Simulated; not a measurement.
# Reflectivity of barium

Barium (Ba), space group Im3̄m (No. 229), with a = 5.013 Å. The run used r²SCAN, from independent transitions between the bands, on a mesh of 12 × 12 × 12 k-points. The carriers enter as a Drude term with a damping of 0.05 eV, which is set by hand.

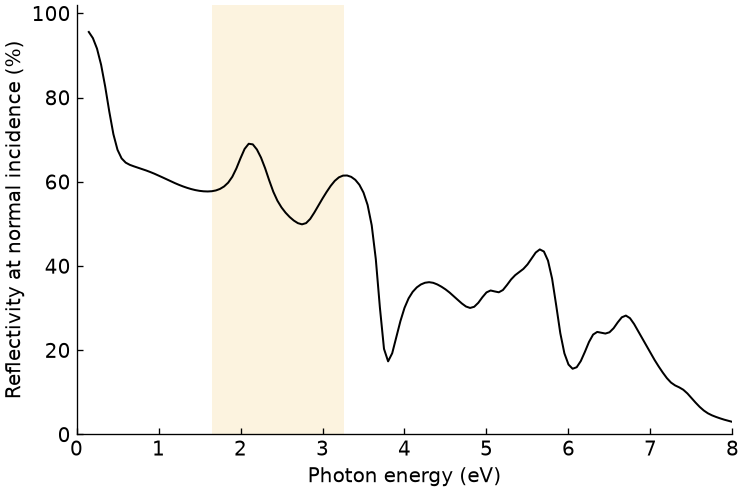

At 0.5 eV the metal reflects 68 % of the light. Within the visible range (shaded) the value runs between 50 and 69 %. The carriers alone would have a plasma energy of 3.0 eV; transitions between bands shape the curve as well.

Local fields are left out.

Values given without a source come from calculations.

Run time: 56 s on 4 threads of Intel Xeon at 2.50GHz (Skylake/Cascade Lake), shared host (SCF and optical response, r2SCAN, Ba, 1 atom, k-mesh 9×9×9, cutoff 500 eV, dense mesh 12×12×12).
